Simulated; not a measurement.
**BaTiO3: other elements on the same sites**

The structure type of BaTiO3 is kept and its elements are changed: Ba → Sr. Wanted are volume, gap and formation energy of each.

Computed with an electronic-structure code (DFT r2SCAN, scalar-relativistic, plane waves, PAW, unless a step's input says otherwise).

### Step 1. Starting point

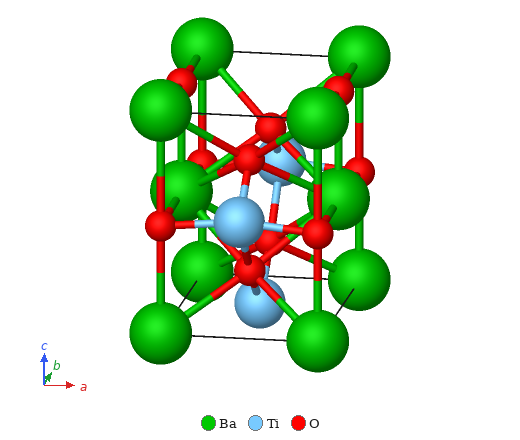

Start, viewed slightly off an axis; barium green, titanium blue, oxygen red. Atoms on the faces are drawn again on the opposite ones. The cell drawn here is the conventional one.

As a file:

```
Ba Ti O
1.0
     3.96339    0.00000    0.00000
     0.00000    2.85809    2.87421
     0.00000   -2.85809    2.87421
Ba Ti O
1 1 3
Direct
  0.00000 0.00502 0.00502
  0.50000 0.52057 0.52057
  0.50000 0.97674 0.49063
  0.50000 0.49063 0.97674
  0.00000 0.48694 0.48694
```

It goes back to an entry of the Materials Project, which need not be the stable form.

It is the result of an earlier relaxation at this level (volume 13.02 Å³/atom; gap on the mesh: 2.66 eV).

### Step 2. The substitution Ba → Sr

SrTiO3 starts from the relaxed positions of BaTiO3, with all lengths scaled by 0.977, a guess from tabulated radii. Atoms that may carry a moment start with parallel spins.

### Step 3. Quick check of gap, pressure and forces (SrTiO3)

input.yaml reads:

```yaml
crystal:
  lattice:
    - [3.8722776421, 0.0, 0.0]
    - [0.0, 2.792382788, 2.8081308668]
    - [0.0, -2.792382788, 2.8081308668]
  atoms:
    - { symbol: Sr, position: [0.0, 0.005016809, 0.005016809] }
    - { symbol: Ti, position: [0.5, 0.5205717647, 0.5205717647], spin: 1.0 }
    - { symbol: O, position: [0.5, 0.9767360602, 0.4906303818] }
    - { symbol: O, position: [0.5, 0.4906303818, 0.9767360602] }
    - { symbol: O, position: [0.0, 0.4869449842, 0.4869449842] }
basis:
  ecutwfc: 500
kpoints:
  mp_grid: { grid: [6, 4, 4] }
hamiltonian:
  xc: r2scan
scf:
  occupations: { method: gaussian, width: 0.1 }
  lower_state_search: "off"
output:
  forces: true
  stress: true
  eigenvalues: true
  populations: true
magnetization:
  spin_polarized: true
```

Command:

```sh
dft run input.yaml --threads 1 --pin off --max-ram 2560MiB --backend cpu --events-out ev --progress --plain --runs-dir out
```

What it wrote, cut to the lines that bear on the results:

```text
Warning: RAYON_NUM_THREADS=1 ignored (pool sized by the plan → 1); use --threads N
[...]
Pseudopotentials: kind: paw
Pseudopotential: Sr, paw, valence charge 10, recommended cutoff 500 eV (meta_gga), Sr.paw
Pseudopotential: Ti, paw, valence charge 12, recommended cutoff 500 eV (meta_gga), Ti.paw
Pseudopotential: O, paw, valence charge 6, recommended cutoff 500 eV (meta_gga), O.paw
Functional definition: r2SCAN
[...]
Crystal: 5 atoms, lattice volume = 60.728 Å³
Basis set: ecut = 500 eV, 1531 PW (Γ), exchange–correlation on 120×120×120 points (64 copies of the dense FFT grid, shifted against one another)
Bands: 26, of which v1, the nominal top of the filled ones, is band 20 counted from 1 (19 counted from 0)
Symmetry: 4 space group operations
Space group: Amm2 (ITA 38), of the structure as read, at distance tolerance 3.9e-5 Å
[...]
WARN: the starting moments were not kept: the SCF closed with an absolute magnetisation of 4.3e-6 μB, where they sum to 1 μB in size (1 site). That is at most 0.1 of that sum. Measured as dr2_m measures the in/out step, that magnetisation stands 4.9e-12 eV from none, at or under the [...]
E sigma→0 (E₀):  -7774.660066 eV
Fermi energy:    10.785232 eV
[...]
--- Forces (eV/Å), atoms counted from 1 ---
  atom   1  Sr     0.00000000     0.00000000     0.16446057
  atom   2  Ti     0.00000000     0.00000000    -0.81451344
  atom   3  O      0.00000000     0.74483057     0.46789201
  atom   4  O      0.00000000    -0.74483057     0.46789201
  atom   5  O      0.00000000     0.00000000    -0.28579265
[...]
--- Stress (GPa, compression-positive) ---
        1.041231       0.000000       0.000000
        0.000000       1.602947       0.000000
        0.000000       0.000000       0.812875
  P = ⅓ Tr σ = 1.1524 GPa (11.524 kbar)
--- Band table (eV; the first three rows and the last of 56) ---
[... band rows left out ...]
[...]
--- Löwdin populations: 5 sites ---
  site symbol       q [e]    m [muB]
     0     Sr      8.2570     0.0000
     1     Ti     10.7407     0.0000
     2      O      6.8942    -0.0000
     3      O      6.8942    -0.0000
     4      O      6.9157     0.0000
  spilling = 0.007454 (of n_electrons = 40.000000)
```

It took 43 s on 1 thread of Intel Xeon Platinum 8259CL at 2.50GHz (Skylake/Cascade Lake), shared host; peak memory 0.53 GiB.

Per atom:

```
atom  Löwdin electrons
 Sr1              8.26
 Ti2             10.74
  O3              6.89
  O4              6.89
  O5              6.92
```

The Löwdin counts miss 0.30 of the 40 electrons, which the atomic orbitals do not span, so they are no charges.

From the probe: pressure 1.2 GPa, largest force 0.88 eV/Å, gap on this mesh 2.80 eV. Stress or forces are large, so a loose relaxation on a coarse mesh comes first.

[end of part 1 of 3]
